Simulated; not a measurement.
# SiH3+ (singlet): from Hartree-Fock to the top rungs at distance Si1–H3 = 2.395 Å, aug-cc-pVDZ

How much of the correlation energy of SiH3+ (singlet) does each wave-function method recover here?

Program: an electronic-structure code, Gaussian basis. Level of theory: aug-cc-pVDZ, core rule «outside noble gas», up to 5 orbitals frozen. These are calculated values, not measurements.

Plan: UHF; CCSD(T) on RHF; CCSD(T) on UHF; BCCD(T) on RHF; CISD; CCSDT(Q) on RHF; CCSDT(Q) on UHF; CCSDTQ on RHF; CASSCF and MRCISD+Q, 2 electrons in 2 orbitals; CASSCF and NEVPT2, 2 electrons in 2 orbitals; CASSCF and MRCISD+Q, 6 electrons in 7 orbitals; CASSCF and NEVPT4(SD), 6 electrons in 7 orbitals; CASSCF and NEVPT2, 6 electrons in 7 orbitals; Full CI.

6 further runs of the same task are left out: 6 for a known fault of the program.

## (1) The system

The geometry derives from a PBE0/def2-TZVP stationary point (not a proven minimum). One bond is set to the value named and the two fragments are kept rigid.

4 atoms, charge 1, spin multiplicity 1.

Atoms are counted from 1 here; the program's logs count them from 0.

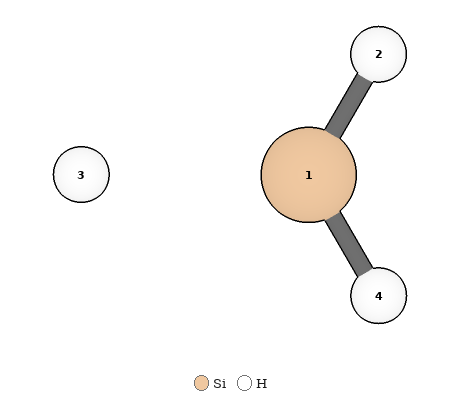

The geometry (silicon light orange, hydrogen white); atoms are numbered from 1 in the order of the file.

In the tables R marks a restricted determinant and U an unrestricted one; 'pair' is the active space of 2 electrons in 2 orbitals; 'valence' is the active space of 6 electrons in 7 orbitals; energies count from the table's Hartree-Fock row.

## (2) UHF

Input file in.yaml:

```yaml
crystal:
  periodic: [false, false, false]
  atoms:
    - {symbol: Si, position_ang: [0.015202, -0.025752, 0.000059]}
    - {symbol: H, position_ang: [1.487145, -0.011525, -0.000037]}
    - {symbol: H, position_ang: [-1.202290, 2.036701, -0.004667]}
    - {symbol: H, position_ang: [-0.708448, -1.307603, 0.003060]}
basis:
  gaussian: {orbitals: aug-cc-pVDZ}
total_charge: 1
magnetization: {spin_polarized: true, initial_magnetization: 0}
hamiltonian: {xc: hf}
output: {orbitals: {seedname: orbitals}}
```

Command:

```console
$ dft run in.yaml --threads 1 --pin off --events-out ev --progress --plain --max-ram 4096MiB --backend cpu
```

The program printed:

```text
Functional definition: HF
  name "HF"
  cite "Fock, Z. Phys. 61, 126 (1930) doi:10.1007/BF01340294"
  parent pbe
  exchange = exact_x
  correlation = 0
626 factors; their error is unknown
mean field evaluation 1: about -7896.8829 eV, gradient 5.7e0 eV
mean field evaluation 2: about -7897.3017 eV, gradient 1.6e0 eV
mean field evaluation 4: about -7897.3399 eV, gradient 2.3e-1 eV
mean field evaluation 8: about -7897.6284 eV, gradient 9.0e-5 eV
mean field evaluation 16: about -7898.0845 eV, gradient 4.0e-1 eV
mean field evaluation 32: about -7898.0909 eV, gradient 7.9e-6 eV
mean field -7898.09094601 eV, -290.2494887474 hartree, gradient 3.2e-5 eV, S^2 0.598059; 2 other end points of the search recorded, 0 dependent functions left out
reference -7898.09094601 eV, -290.2494887474 hartree; 8, 8 occupied and 46, 46 virtual orbitals, 626 factors
Total energy: -7898.09094601 eV, -290.2494887474 hartree
```

Run time: 0.42 s. Hardware: 1 thread of AMD EPYC 7R13, shared host.

From the report: ⟨S²⟩ of the determinant 0.598 (pure singlet: 0.00). The determinant is far from a pure spin state, so its energy mixes those of several spin states (harmless only where they are near-degenerate, as at dissociation).

The unrestricted solution breaks the spin symmetry, so the restricted determinant is unstable here.

## (3) CCSD(T) on RHF

in.yaml, as its differences from that of step 2:

```diff
@@ -10,4 +10,3 @@
 total_charge: 1
-magnetization: {spin_polarized: true, initial_magnetization: 0}
-hamiltonian: {xc: hf}
-output: {orbitals: {seedname: orbitals}}
+magnetization: {spin_polarized: false}
+correlation: {method: ccsd_t, electrons: outside_noble_gas}
```

Same command.

The program printed:

```text
Functional definition: HF
  name "HF"
  cite "Fock, Z. Phys. 61, 126 (1930) doi:10.1007/BF01340294"
  parent pbe
  exchange = exact_x
  correlation = 0
529 factors; integrals over basis functions are off by at most 7.5e-4 eV
mean field evaluation 1: about -7897.1720 eV, gradient 8.0e0 eV
mean field evaluation 2: about -7897.1714 eV, gradient 8.0e0 eV
mean field evaluation 4: about -7897.6278 eV, gradient 3.2e-1 eV
mean field evaluation 8: about -7897.6285 eV, gradient 2.0e-5 eV
mean field evaluation 16: about -7897.6285 eV, gradient 4.6e-7 eV
mean field -7897.62852534 eV, -290.2324951014 hartree, gradient 4.6e-7 eV, S^2 0.000000; 0 other end points of the search recorded, 0 dependent functions left out; unrestricted orbitals would lower it
5 core orbitals not correlated: weight in the atoms' cores, before any rotation towards them, 1.000 or more for the frozen orbitals, at most 0.000 for the correlated occupied ones
reference -7897.62852534 eV, -290.2324951014 hartree; 3, 3 occupied and 46, 46 virtual orbitals, 529 factors
second order -2.63419558 eV of doubles, -0.00000000 eV of singles
cycle   1  -3.22537727 eV  change   -5.9e-1 eV  update   8.1e-2
cycle   2  -3.58793595 eV  change   -3.6e-1 eV  update   4.1e-2
cycle   3  -3.59948274 eV  change   -1.2e-2 eV  update   1.0e-2
cycle   4  -3.60176113 eV  change   -2.3e-3 eV  update   3.1e-3
cycle   5  -3.60245383 eV  change   -6.9e-4 eV  update   8.6e-4
cycle   6  -3.60206667 eV  change    3.9e-4 eV  update   2.7e-4
cycle   7  -3.60213028 eV  change   -6.4e-5 eV  update   1.0e-4
cycle   8  -3.60219621 eV  change   -6.6e-5 eV  update   3.4e-5
cycle   9  -3.60216668 eV  change    3.0e-5 eV  update   9.6e-6
cycle  10  -3.60217066 eV  change   -4.0e-6 eV  update   2.8e-6
perturbative correction -0.09431670 eV, -0.0034660748 hartree
Total energy: -7901.32501270 eV, -290.3683385063 hartree
```

It took 0.64 s on 1 thread of AMD EPYC 7R13, shared host.

From the report: correlation -3.6965 eV; T1 0.018; largest double amplitude 0.25.

## (4) CCSD(T) on UHF

in.yaml, as its differences from that of step 3:

```diff
@@ -10,3 +10,3 @@
 total_charge: 1
-magnetization: {spin_polarized: false}
+magnetization: {spin_polarized: true, initial_magnetization: 0}
 correlation: {method: ccsd_t, electrons: outside_noble_gas}
```

Launched as before.

The program printed:

```text
Functional definition: HF
  name "HF"
  cite "Fock, Z. Phys. 61, 126 (1930) doi:10.1007/BF01340294"
  parent pbe
  exchange = exact_x
  correlation = 0
529 factors; integrals over basis functions are off by at most 7.5e-4 eV
mean field evaluation 1: about -7897.1720 eV, gradient 5.7e0 eV
mean field evaluation 2: about -7897.1714 eV, gradient 5.7e0 eV
mean field evaluation 4: about -7897.6278 eV, gradient 2.3e-1 eV
mean field evaluation 8: about -7897.6285 eV, gradient 1.1e-3 eV
mean field evaluation 16: about -7898.0910 eV, gradient 2.7e-2 eV
mean field evaluation 32: about -7897.5902 eV, gradient 1.6e0 eV
mean field evaluation 64: about -7898.0910 eV, gradient 9.5e-3 eV
mean field evaluation 96: about -7895.8076 eV, gradient 2.0e-1 eV
mean field evaluation 128: about -7895.8093 eV, gradient 2.0e-3 eV
mean field evaluation 160: about -7895.8093 eV, gradient 4.6e-4 eV
mean field -7898.09104813 eV, -290.2494925002 hartree, gradient 1.7e-6 eV, S^2 0.598061; 5 other end points of the search recorded, 0 dependent functions left out
determinant -7898.09104813 eV, -290.2494925002 hartree, with singles and doubles -7901.16801098 eV, -290.3625687996 hartree
determinant -7895.80928848 eV, -290.1656393799 hartree, with singles and doubles -7898.41730618 eV, -290.2614822624 hartree
determinant -7897.62852534 eV, -290.2324951014 hartree, with singles and doubles -7901.25642684 eV, -290.3658180223 hartree
5 core orbitals not correlated: weight in the atoms' cores, before any rotation towards them, 1.000 or more for the frozen orbitals, at most 0.000 for the correlated occupied ones
reference -7898.09104813 eV, -290.2494925002 hartree; 3, 3 occupied and 46, 46 virtual orbitals, 529 factors
second order -1.96726329 eV of doubles, -0.00000000 eV of singles
cycle   1  -3.06994474 eV  change   -1.1e-1 eV  update   2.7e-2
cycle   2  -3.07968665 eV  change   -9.7e-3 eV  update   9.6e-3
cycle   3  -3.08696510 eV  change   -7.3e-3 eV  update   4.0e-3
cycle   4  -3.09382398 eV  change   -6.9e-3 eV  update   2.5e-3
cycle   5  -3.10112848 eV  change   -7.3e-3 eV  update   1.6e-3
cycle   6  -3.10760303 eV  change   -6.5e-3 eV  update   9.0e-4
cycle   7  -3.11010602 eV  change   -2.5e-3 eV  update   3.5e-4
cycle   8  -3.11063126 eV  change   -5.3e-4 eV  update   1.1e-4
cycle   9  -3.11074494 eV  change   -1.1e-4 eV  update   3.8e-5
cycle  10  -3.11075476 eV  change   -9.8e-6 eV  update   1.3e-5
cycle  11  -3.11074812 eV  change    6.6e-6 eV  update   4.6e-6
cycle  12  -3.11074639 eV  change    1.7e-6 eV  update   1.6e-6
perturbative correction -0.10039311 eV, -0.0036893786 hartree
Total energy: -7901.30218762 eV, -290.3674996999 hartree
```

Wall time 1.9 s (1 thread of AMD EPYC 7R13, shared host).

From the report: ⟨S²⟩ of the determinant 0.598 (pure singlet: 0.00); correlation -3.2111 eV; T1 0.112; largest double amplitude 0.26. The determinant is far from a pure spin state, so its energy mixes those of several spin states (harmless only where they are near-degenerate, as at dissociation).

## (5) BCCD(T) on RHF

in.yaml, as its differences from that of step 4:

```diff
@@ -10,3 +10,3 @@
 total_charge: 1
-magnetization: {spin_polarized: true, initial_magnetization: 0}
-correlation: {method: ccsd_t, electrons: outside_noble_gas}
+magnetization: {spin_polarized: false}
+correlation: {method: bccd_t, electrons: outside_noble_gas}
```

Same command.

The program printed:

```text
Functional definition: HF
  name "HF"
  cite "Fock, Z. Phys. 61, 126 (1930) doi:10.1007/BF01340294"
  parent pbe
  exchange = exact_x
  correlation = 0
529 factors; integrals over basis functions are off by at most 7.5e-4 eV
mean field evaluation 1: about -7897.1720 eV, gradient 8.0e0 eV
mean field evaluation 2: about -7897.1714 eV, gradient 8.0e0 eV
mean field evaluation 4: about -7897.6278 eV, gradient 3.2e-1 eV
mean field evaluation 8: about -7897.6285 eV, gradient 2.0e-5 eV
mean field evaluation 16: about -7897.6285 eV, gradient 4.6e-7 eV
mean field -7897.62852534 eV, -290.2324951014 hartree, gradient 4.6e-7 eV, S^2 0.000000; 0 other end points of the search recorded, 0 dependent functions left out; unrestricted orbitals would lower it
5 core orbitals not correlated: weight in the atoms' cores, before any rotation towards them, 1.000 or more for the frozen orbitals, at most 0.000 for the correlated occupied ones
reference -7897.62852534 eV, -290.2324951014 hartree; 3, 3 occupied and 46, 46 virtual orbitals, 529 factors
second order -2.63419558 eV of doubles, -0.00000000 eV of singles
cycle   1  -3.23778137 eV  change   -6.0e-1 eV  update   8.1e-2
cycle   2  -3.59151338 eV  change   -3.5e-1 eV  update   4.0e-2
cycle   3  -3.59900132 eV  change   -7.5e-3 eV  update   1.0e-2
cycle   4  -3.60066168 eV  change   -1.7e-3 eV  update   3.6e-3
cycle   5  -3.60161955 eV  change   -9.6e-4 eV  update   9.2e-4
cycle   6  -3.60122956 eV  change    3.9e-4 eV  update   3.1e-4
cycle   7  -3.60124063 eV  change   -1.1e-5 eV  update   1.3e-4
cycle   8  -3.60133188 eV  change   -9.1e-5 eV  update   4.2e-5
cycle   9  -3.60129983 eV  change    3.2e-5 eV  update   1.1e-5
cycle  10  -3.60129548 eV  change    4.3e-6 eV  update   3.4e-6
perturbative correction -0.09671713 eV, -0.0035542891 hartree
Total energy: -7901.32653796 eV, -290.3683945585 hartree
```

It took 0.69 s on 1 thread of AMD EPYC 7R13, shared host.

From the report: correlation -3.6980 eV; largest double amplitude 0.25.

## (6) CISD

in.yaml, as its differences from that of step 5:

```diff
@@ -10,3 +10,2 @@
 total_charge: 1
-magnetization: {spin_polarized: false}
-correlation: {method: bccd_t, electrons: outside_noble_gas}
+correlation: {active_space: {ras: {orbitals: [3, 0, 46], electrons: 6, max_holes: 2, max_particles: 2}, fixed_orbitals: true}}
```

Same command.

The program printed:

```text
Functional definition: HF
  name "HF"
  cite "Fock, Z. Phys. 61, 126 (1930) doi:10.1007/BF01340294"
  parent pbe
  exchange = exact_x
  correlation = 0
529 factors; integrals over basis functions are off by at most 7.5e-4 eV
mean field evaluation 1: about -7897.1720 eV, gradient 8.0e0 eV
mean field evaluation 2: about -7897.1714 eV, gradient 8.0e0 eV
mean field evaluation 4: about -7897.6278 eV, gradient 3.2e-1 eV
mean field evaluation 8: about -7897.6285 eV, gradient 2.0e-5 eV
mean field -7897.62852534 eV, -290.2324951014 hartree, gradient 4.6e-7 eV, S^2 0.000000; 0 other end points of the search recorded, 0 dependent functions left out
reference -7897.62852534 eV, -290.2324951014 hartree; 8, 8 occupied and 46, 46 virtual orbitals, 529 factors
state -7901.02158984 eV, -290.3571879218 hartree
Total energy: -7901.02158984 eV, -290.3571879218 hartree
```

Wall time 0.94 s (1 thread of AMD EPYC 7R13, shared host).

From the report: 7,609 determinants.

## (7) CCSDT(Q) on RHF

in.yaml, as its differences from that of step 6:

```diff
@@ -10,2 +10,3 @@
 total_charge: 1
-correlation: {active_space: {ras: {orbitals: [3, 0, 46], electrons: 6, max_holes: 2, max_particles: 2}, fixed_orbitals: true}}
+magnetization: {spin_polarized: false}
+correlation: {method: ccsdt_q, electrons: outside_noble_gas}
```

Launched as before.

The program printed:

```text
Functional definition: HF
  name "HF"
  cite "Fock, Z. Phys. 61, 126 (1930) doi:10.1007/BF01340294"
  parent pbe
  exchange = exact_x
  correlation = 0
916 factors; integrals over basis functions are off by at most 2.4e-7 eV
mean field evaluation 1: about -7897.1720 eV, gradient 8.0e0 eV
mean field evaluation 2: about -7897.1714 eV, gradient 8.0e0 eV
mean field evaluation 4: about -7897.6279 eV, gradient 3.2e-1 eV
mean field evaluation 8: about -7897.6285 eV, gradient 1.9e-5 eV
mean field evaluation 16: about -7897.6285 eV, gradient 4.5e-7 eV
mean field -7897.62853316 eV, -290.2324953886 hartree, gradient 4.5e-7 eV, S^2 0.000000; 0 other end points of the search recorded, 0 dependent functions left out; unrestricted orbitals would lower it
5 core orbitals not correlated: weight in the atoms' cores, before any rotation towards them, 1.000 or more for the frozen orbitals, at most 0.000 for the correlated occupied ones
reference -7897.62853316 eV, -290.2324953886 hartree; 3, 3 occupied and 46, 46 virtual orbitals, 916 factors
second order -2.63421271 eV of doubles, -0.00000000 eV of singles
cycle   1  -3.22536803 eV  change   -5.9e-1 eV  update   8.5e-2
cycle   2  -3.69781437 eV  change   -4.7e-1 eV  update   4.7e-2
cycle   3  -3.71570695 eV  change   -1.8e-2 eV  update   1.3e-2
cycle   4  -3.72363881 eV  change   -7.9e-3 eV  update   5.7e-3
cycle   5  -3.72650594 eV  change   -2.9e-3 eV  update   1.7e-3
cycle   6  -3.72546937 eV  change    1.0e-3 eV  update   7.3e-4
cycle   7  -3.72553193 eV  change   -6.3e-5 eV  update   3.0e-4
cycle   8  -3.72585162 eV  change   -3.2e-4 eV  update   1.1e-4
cycle   9  -3.72581865 eV  change    3.3e-5 eV  update   3.5e-5
cycle  10  -3.72578845 eV  change    3.0e-5 eV  update   1.2e-5
cycle  11  -3.72579193 eV  change   -3.5e-6 eV  update   4.7e-6
cycle  12  -3.72579586 eV  change   -3.9e-6 eV  update   2.2e-6
cycle  13  -3.72579686 eV  change   -1.0e-6 eV  update   7.4e-7
cycle  14  -3.72579665 eV  change    2.1e-7 eV  update   3.1e-7
perturbative correction -0.00434451 eV, -0.0001596579 hartree
Total energy: -7901.35867432 eV, -290.3695755479 hartree
```

Wall time 4 s (1 thread of AMD EPYC 7R13, shared host).

From the report: correlation -3.7301 eV; T1 0.020; largest double amplitude 0.27.

## (8) CCSDT(Q) on UHF

in.yaml, as its differences from that of step 7:

```diff
@@ -10,3 +10,3 @@
 total_charge: 1
-magnetization: {spin_polarized: false}
+magnetization: {spin_polarized: true, initial_magnetization: 0}
 correlation: {method: ccsdt_q, electrons: outside_noble_gas}
```

The command is unchanged.

The program printed:

```text
Functional definition: HF
  name "HF"
  cite "Fock, Z. Phys. 61, 126 (1930) doi:10.1007/BF01340294"
  parent pbe
  exchange = exact_x
  correlation = 0
916 factors; integrals over basis functions are off by at most 2.4e-7 eV
mean field evaluation 1: about -7897.1720 eV, gradient 5.7e0 eV
mean field evaluation 2: about -7897.1714 eV, gradient 5.7e0 eV
mean field evaluation 4: about -7897.6279 eV, gradient 2.3e-1 eV
mean field evaluation 8: about -7897.6285 eV, gradient 1.1e-3 eV
mean field evaluation 16: about -7898.0910 eV, gradient 2.8e-2 eV
mean field evaluation 32: about -7897.5902 eV, gradient 1.6e0 eV
mean field evaluation 64: about -7898.0911 eV, gradient 9.5e-3 eV
mean field evaluation 96: about -7895.8076 eV, gradient 2.0e-1 eV
mean field evaluation 128: about -7895.8093 eV, gradient 2.0e-3 eV
mean field evaluation 160: about -7895.8093 eV, gradient 4.6e-4 eV
mean field -7898.09105787 eV, -290.2494928583 hartree, gradient 1.5e-6 eV, S^2 0.598062; 5 other end points of the search recorded, 0 dependent functions left out
determinant -7898.09105787 eV, -290.2494928583 hartree, with singles and doubles -7901.16801996 eV, -290.3625691296 hartree
determinant -7895.80929877 eV, -290.1656397580 hartree, with singles and doubles -7898.41731377 eV, -290.2614825417 hartree
determinant -7897.62853316 eV, -290.2324953886 hartree, with singles and doubles -7901.25643656 eV, -290.3658183794 hartree
5 core orbitals not correlated: weight in the atoms' cores, before any rotation towards them, 1.000 or more for the frozen orbitals, at most 0.000 for the correlated occupied ones
reference -7898.09105787 eV, -290.2494928583 hartree; 3, 3 occupied and 46, 46 virtual orbitals, 916 factors
second order -1.96727229 eV of doubles, -0.00000000 eV of singles
cycle   1  -2.42719630 eV  change   -4.6e-1 eV  update   6.9e-2
cycle   2  -2.74330646 eV  change   -3.2e-1 eV  update   4.8e-2
cycle   3  -2.87821186 eV  change   -1.3e-1 eV  update   3.8e-2
cycle   4  -3.11010287 eV  change   -2.3e-1 eV  update   3.0e-2
cycle   5  -3.21658151 eV  change   -1.1e-1 eV  update   1.8e-2
cycle   6  -3.26123544 eV  change   -4.5e-2 eV  update   7.8e-3
cycle   7  -3.26237153 eV  change   -1.1e-3 eV  update   3.4e-3
cycle   8  -3.26198909 eV  change    3.8e-4 eV  update   9.7e-4
cycle   9  -3.26148100 eV  change    5.1e-4 eV  update   3.5e-4
cycle  10  -3.26120396 eV  change    2.8e-4 eV  update   1.4e-4
cycle  11  -3.26142085 eV  change   -2.2e-4 eV  update   7.0e-5
cycle  12  -3.26141418 eV  change    6.7e-6 eV  update   3.0e-5
cycle  13  -3.26142033 eV  change   -6.1e-6 eV  update   1.4e-5
cycle  14  -3.26141385 eV  change    6.5e-6 eV  update   5.2e-6
cycle  15  -3.26141309 eV  change    7.6e-7 eV  update   1.9e-6
cycle  16  -3.26141317 eV  change   -8.3e-8 eV  update   8.9e-7
cycle  17  -3.26141333 eV  change   -1.6e-7 eV  update   4.3e-7
cycle  18  -3.26141276 eV  change    5.7e-7 eV  update   2.1e-7
cycle  19  -3.26141265 eV  change    1.1e-7 eV  update   1.3e-7
cycle  20  -3.26141247 eV  change    1.8e-7 eV  update   8.3e-8
cycle  21  -3.26141238 eV  change    9.4e-8 eV  update   5.3e-8
perturbative correction -0.00566502 eV, -0.0002081857 hartree
Total energy: -7901.35813527 eV, -290.3695557381 hartree
```

Run time: 21 s. Hardware: 1 thread of AMD EPYC 7R13, shared host; peak memory 0.36 GiB.

From the report: ⟨S²⟩ of the determinant 0.598 (pure singlet: 0.00); correlation -3.2671 eV; T1 0.125; largest double amplitude 0.30. The determinant is far from a pure spin state, so its energy mixes those of several spin states (harmless only where they are near-degenerate, as at dissociation).

## (9) CCSDTQ on RHF

in.yaml, as its differences from that of step 8:

```diff
@@ -10,3 +10,3 @@
 total_charge: 1
-magnetization: {spin_polarized: true, initial_magnetization: 0}
-correlation: {method: ccsdt_q, electrons: outside_noble_gas}
+magnetization: {spin_polarized: false}
+correlation: {method: ccsdtq, electrons: outside_noble_gas}
```

Command:

```console
$ dft run in.yaml --threads 2 --pin off --events-out ev --progress --plain --max-ram 24576MiB --backend cuda --devices 0, --max-vram 18GiB
```

The program printed:

```text
Functional definition: HF
  name "HF"
  cite "Fock, Z. Phys. 61, 126 (1930) doi:10.1007/BF01340294"
  parent pbe
  exchange = exact_x
  correlation = 0
916 factors; integrals over basis functions are off by at most 2.4e-7 eV
mean field evaluation 1: about -7897.1720 eV, gradient 8.0e0 eV
mean field evaluation 2: about -7897.1714 eV, gradient 8.0e0 eV
mean field evaluation 4: about -7897.6277 eV, gradient 3.2e-1 eV
mean field evaluation 8: about -7897.6285 eV, gradient 1.9e-5 eV
mean field evaluation 16: about -7897.6285 eV, gradient 4.5e-7 eV
mean field -7897.62853316 eV, -290.2324953886 hartree, gradient 4.5e-7 eV, S^2 0.000000; 0 other end points of the search recorded, 0 dependent functions left out; unrestricted orbitals would lower it
5 core orbitals not correlated: weight in the atoms' cores, before any rotation towards them, 1.000 or more for the frozen orbitals, at most 0.000 for the correlated occupied ones
reference -7897.62853316 eV, -290.2324953886 hartree; 3, 3 occupied and 46, 46 virtual orbitals, 916 factors
second order -2.63421271 eV of doubles, -0.00000000 eV of singles
cycle   1  -3.22537036 eV  change   -5.9e-1 eV  update   8.5e-2
cycle   2  -3.70189572 eV  change   -4.8e-1 eV  update   4.7e-2
cycle   3  -3.71536825 eV  change   -1.3e-2 eV  update   1.4e-2
cycle   4  -3.72787808 eV  change   -1.3e-2 eV  update   6.3e-3
cycle   5  -3.73250198 eV  change   -4.6e-3 eV  update   1.9e-3
cycle   6  -3.73114496 eV  change    1.4e-3 eV  update   8.3e-4
cycle   7  -3.73108489 eV  change    6.0e-5 eV  update   3.6e-4
cycle   8  -3.73147121 eV  change   -3.9e-4 eV  update   1.3e-4
cycle   9  -3.73147318 eV  change   -2.0e-6 eV  update   4.9e-5
cycle  10  -3.73143246 eV  change    4.1e-5 eV  update   2.1e-5
cycle  11  -3.73143787 eV  change   -5.4e-6 eV  update   9.8e-6
cycle  12  -3.73144066 eV  change   -2.8e-6 eV  update   3.8e-6
cycle  13  -3.73144195 eV  change   -1.3e-6 eV  update   2.2e-6
cycle  14  -3.73144225 eV  change   -3.1e-7 eV  update   7.7e-7
cycle  15  -3.73144189 eV  change    3.6e-7 eV  update   4.7e-7
Total energy: -7901.35997504 eV, -290.3696233487 hartree
```

It took 9.5 s on 1 × H100 (card shared with other runs) with 2 threads of AMD EPYC 7R13, shared host; peak host memory 0.79 GiB.

From the report: correlation -3.7314 eV; T1 0.020; largest double amplitude 0.27.

[end of part 1 of 2]
